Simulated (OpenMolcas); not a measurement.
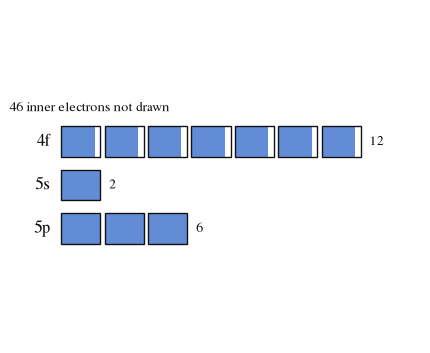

Fig. 1: The outer shells of the leading configuration of the lowest level: a box for each of the 2l + 1 orbitals, shaded by the share of the shell that is filled, with the electron count at the right.

## Tm³⁺: multiconfigurational calculation (part 1 of 2)

Tm³⁺, among 6 point charges of −1 e at 2.57 Å, trigonal prism (D3h), axial distortion 1.15, whose field is part of the energies. Computed at this level: state-averaged CASSCF, active space 12 electrons in the shell 4f, basis ANO-RCC-VDZP, DKH2 scalar Hamiltonian, spin-orbit coupling by RASSI with atomic mean-field integrals (OpenMolcas).

The input:
```
&GATEWAY
Coord
1

Tm 0.0 0.0 0.0
Basis=ANO-RCC-VDZP
Group=NoSym
NoMove
AngMom=0.0 0.0 0.0
AMFI
XField
6 Angstrom 0
2.142220 0.000000 1.419787 -1.000000
-1.071110 1.855217 1.419787 -1.000000
-1.071110 -1.855217 1.419787 -1.000000
2.142220 0.000000 -1.419787 -1.000000
-1.071110 1.855217 -1.419787 -1.000000
-1.071110 -1.855217 -1.419787 -1.000000
&SEWARD
&RASSCF
FileOrb=start.orb
Symmetry=1
Spin=3
nActEl=12 0 0
Inactive=27
Ras2=7
CIRoot=21 21 1
SDav=21
CIMx=300
Iter=120 100
PrWF=0.3
OrbListing=Nothing
MaxOrb=0
>>> COPY $Project.JobIph JOB001
&RASSCF
FileOrb=start.orb
Symmetry=1
Spin=1
nActEl=12 0 0
Inactive=27
Ras2=7
CIRoot=28 28 1
SDav=28
CIMx=300
Iter=120 100
PrWF=0.3
OrbListing=Nothing
MaxOrb=0
CIOnly
>>> COPY $Project.JobIph JOB002
&RASSI
NrOfJobIphs=2 21 27
1 2 3 4 5 6 7 8 9 10 11 12 13 14 15 16 17 18 19 20 21
1 2 3 4 5 6 7 8 9 10 11 12 13 14 15 16 17 18 19 20 21 22 23 24 25 26 27
IphNames
JOB001
JOB002
EJob
SpinOrbit
DIPRint=1.0
SOCoupling=1000.0
Subsets=2
Property=9
'ANGMOM' 1 'ANGMOM' 2 'ANGMOM' 3 'MLTPL  1' 1 'MLTPL  1' 2 'MLTPL  1' 3
'AMFI' 1 'AMFI' 2 'AMFI' 3
SOProperty=3
'ANGMOM' 1 'ANGMOM' 2 'ANGMOM' 3
```

The file start.orb holds starting orbitals from an earlier step. A driver script formed the levels outside the program, from RASSI's spin-orbit matrix and the active-space energies, averaged over the components of each term or state.

Run as:
```bash
OMP_NUM_THREADS=1 MOLCAS_MEM=2252 MOLCAS_PROJECT=a pymolcas a.inp > a.log  # once for each step of the input, in one work folder
```

The program's output (extracts):
```
--- SEWARD ---
Basis set label: TM.ANO-RCC...7S6P4D2F1G.

      Electronic valence basis set:
      ------------------
      Associated Effective Charge  69.000000 au
      Associated Actual Charge     69.000000 au
      Nuclear Model: Point charge

      Shell  nPrim  nBasis  Cartesian Spherical Contaminant
         s      25       7        X
         p      22       6        X
         d      15       4                 X
         f      11       2                 X
         g       4       1                 X
                  Relativistic Douglas-Kroll-Hess integrals:
                    - DKH order of Hamiltonian: 2
                    - DKH order of Properties : 0
                  Atomic mean-field integrals
--- RASSCF ---
Wave function specifications:
      -----------------------------

      Number of closed shell electrons          54
      Number of electrons in active shells      12
      Max number of holes in RAS1 space          0
      Max nr of electrons in RAS3 space          0
      Number of inactive orbitals               27
      Number of active orbitals                  7
      Number of secondary orbitals              34
      Spin quantum number                      1.0
      State symmetry                             1
Orbital specifications:
      -----------------------

      Symmetry species                           1
                                                 a
      Frozen orbitals                            0
      Inactive orbitals                         27
      Active orbitals                            7
      RAS1 orbitals                              0
      RAS2 orbitals                              7
      RAS3 orbitals                              0
      Secondary orbitals                        34
      Deleted orbitals                           0
      Number of basis functions                 68
      Number of CSFs                            21
      Number of root(s) required                21
      Iter CI   SX   CI       RASSCF       Energy    max ROT     max BLB   max BLB  Level Ln srch  Step   QN
          iter iter root      energy       change     param      element    value   shift minimum  type update
 Nr of preliminary CI iterations:   1
      Total energies have been shifted. Add               -13000.00 au
        1   1    7    0  -556.87646010    0.00E+00  -6.45E-02   33  58 1  4.28E-01*  0.03   0.00    SX    NO
        2   1    8    0  -556.90324094   -2.68E-02*  7.30E-02   31  56 1 -4.37E-01*  0.00   0.00    SX    NO
        3   1    7    0  -556.86884428    3.44E-02*  7.54E-02   29  54 1  5.05E-01*  0.02   0.00    SX    NO
        4   1    8    0  -556.87248892   -3.64E-03*  7.87E-02   31  56 1 -4.76E-01*  0.00   0.00    SX    NO
        5   1    7    0  -556.83915417    3.33E-02*  2.45E-02   31  56 1  5.48E-01*  0.04   0.48    LS   YES
        6   1    8    0  -557.01146874   -1.72E-01*  2.96E-02   31  56 1  2.16E-01*  0.00   1.66    SX   YES
        7   1    8    0  -557.02314612   -1.17E-02*  2.49E-02   31  56 1 -1.68E-01*  0.00   0.55    SX   YES
        8   1    8    0  -557.02697718   -3.83E-03*  2.26E-02   31  56 1  1.55E-01*  0.00   0.53    SX   YES
        9   1    8    0  -557.02997052   -2.99E-03*  2.10E-02   31  56 1 -1.38E-01*  0.00   0.52    SX   YES
       10   1    8    0  -557.03109525   -1.12E-03*  2.00E-02   31  56 1  1.34E-01*  0.00   0.51    SX   YES
       11   1    8    0  -557.03244311   -1.35E-03*  1.93E-02   31  56 1 -1.25E-01*  0.00   0.51    SX   YES
       12   1    8    0  -557.03283504   -3.92E-04*  1.88E-02   31  56 1  1.25E-01*  0.00   0.51    SX   YES
       13   1    8    0  -557.03360749   -7.72E-04*  1.84E-02   31  56 1 -1.19E-01*  0.00   0.51    SX   YES
       14   1    8    0  -557.03370958   -1.02E-04*  1.81E-02   31  56 1  1.20E-01*  0.00   0.50    SX   YES
       15   1    8    0  -557.03422402   -5.14E-04*  1.79E-02   31  56 1 -1.15E-01*  0.00   0.51    SX   YES
       16   1    8    0  -557.03418842    3.56E-05*  1.28E-02   31  56 1  1.17E-01*  0.00   0.50    SX   YES
       17   1    7    0  -557.04194499   -7.76E-03*  3.86E-03   31  56 1 -4.98E-02*  0.00   0.70    QN   YES
       18   1    5    0  -557.04372266   -1.78E-03*  3.42E-05   27  42 1  1.72E-04*  0.00   1.00    QN   YES
       19   1    4    0  -557.04372270   -4.19E-08* -1.03E-05   27  42 1  2.31E-05   0.00   1.17    QN   YES
       20   1    3    0  -557.04372271   -1.30E-09  -3.07E-06   33  46 1 -4.21E-06   0.00   1.09    QN   YES
      Convergence after 20 iterations
       21   1    3    0  -557.04372271   -8.19E-11  -3.07E-06   33  46 1 -1.36E-06   0.00   1.09    QN   YES
      Natural orbitals and occupation numbers for root  1
      sym 1:   1.503701   1.496317   2.000000   1.999981   1.999981   1.503701   1.496317
      Natural orbitals and occupation numbers for root  2
      sym 1:   1.503701   1.503701   1.999981   1.999981   2.000000   1.496317   1.496317
      Natural orbitals and occupation numbers for root  3
      sym 1:   1.542506   1.996763   1.460731   1.996763   1.542506   2.000000   1.460731
::    RASSCF root number  1 Total energy: -13557.08048711
::    RASSCF root number  2 Total energy: -13557.08048711
::    RASSCF root number  3 Total energy: -13557.07990496
::    RASSCF root number  4 Total energy: -13557.07990496
::    RASSCF root number  5 Total energy: -13557.07977290
::    RASSCF root number  6 Total energy: -13557.07976323
::    RASSCF root number  7 Total energy: -13557.07975725
::    RASSCF root number  8 Total energy: -13557.07975725
::    RASSCF root number  9 Total energy: -13557.07974752
::    RASSCF root number 10 Total energy: -13557.07974615
::    RASSCF root number 11 Total energy: -13557.07974615
::    RASSCF root number 12 Total energy: -13557.04388602
::    RASSCF root number 13 Total energy: -13557.04383614
::    RASSCF root number 14 Total energy: -13557.04383614
::    RASSCF root number 15 Total energy: -13557.04365603
::    RASSCF root number 16 Total energy: -13557.04365603
::    RASSCF root number 17 Total energy: -13557.04359398
::    RASSCF root number 18 Total energy: -13557.04358183
::    RASSCF root number 19 Total energy: -13556.91149842
::    RASSCF root number 20 Total energy: -13556.91077883
::    RASSCF root number 21 Total energy: -13556.91077883
--- RASSCF ---
Wave function specifications:
      -----------------------------

      Number of closed shell electrons          54
      Number of electrons in active shells      12
      Max number of holes in RAS1 space          0
      Max nr of electrons in RAS3 space          0
      Number of inactive orbitals               27
      Number of active orbitals                  7
      Number of secondary orbitals              34
      Spin quantum number                      0.0
      State symmetry                             1
Orbital specifications:
      -----------------------

      Symmetry species                           1
                                                 a
      Frozen orbitals                            0
      Inactive orbitals                         27
      Active orbitals                            7
      RAS1 orbitals                              0
      RAS2 orbitals                              7
      RAS3 orbitals                              0
      Secondary orbitals                        34
      Deleted orbitals                           0
      Number of basis functions                 68
      Number of CSFs                            28
      Number of root(s) required                28
      Iter CI   SX   CI       RASSCF       Energy    max ROT     max BLB   max BLB  Level Ln srch  Step   QN
          iter iter root      energy       change     param      element    value   shift minimum  type update
 Nr of preliminary CI iterations:   1
        1   1    0    0-13556.95872701    0.00E+00   0.00E+00   34  59 1 -8.01E-03*  0.00   0.00    SX    NO
      Natural orbitals and occupation numbers for root  1
      sym 1:   1.749884   1.543562   1.743561   2.000000   1.713085   1.543590   1.706317
      Natural orbitals and occupation numbers for root  2
      sym 1:   1.752027   1.543602   1.739805   2.000000   1.717031   1.543550   1.703985
      Natural orbitals and occupation numbers for root  3
      sym 1:   1.881208   1.361599   1.987065   1.540419   1.987065   1.361600   1.881043
::    RASSCF root number  1 Total energy: -13557.03903363
::    RASSCF root number  2 Total energy: -13557.03903363
::    RASSCF root number  3 Total energy: -13557.03901531
::    RASSCF root number  4 Total energy: -13557.03887777
::    RASSCF root number  5 Total energy: -13557.03887777
::    RASSCF root number  6 Total energy: -13557.03861605
::    RASSCF root number  7 Total energy: -13557.03861605
::    RASSCF root number  8 Total energy: -13557.03860082
::    RASSCF root number  9 Total energy: -13557.03857034
::    RASSCF root number 10 Total energy: -13556.95268103
::    RASSCF root number 11 Total energy: -13556.95268103
::    RASSCF root number 12 Total energy: -13556.95247952
::    RASSCF root number 13 Total energy: -13556.95208505
::    RASSCF root number 14 Total energy: -13556.95208505
::    RASSCF root number 15 Total energy: -13556.92593439
::    RASSCF root number 16 Total energy: -13556.92593435
::    RASSCF root number 17 Total energy: -13556.92587603
::    RASSCF root number 18 Total energy: -13556.92587603
::    RASSCF root number 19 Total energy: -13556.92559839
::    RASSCF root number 20 Total energy: -13556.92559839
::    RASSCF root number 21 Total energy: -13556.92525846
::    RASSCF root number 22 Total energy: -13556.92525245
::    RASSCF root number 23 Total energy: -13556.92494705
::    RASSCF root number 24 Total energy: -13556.92494705
::    RASSCF root number 25 Total energy: -13556.92473847
::    RASSCF root number 26 Total energy: -13556.92473847
::    RASSCF root number 27 Total energy: -13556.92466515
::    RASSCF root number 28 Total energy: -13556.70373860
```

(Continued in part 2.) Outcome of the run: converged.

Cost: the OpenMolcas run behind this needed 12 s on one thread of Arm Neoverse V1. The host was shared, so the time is rough.
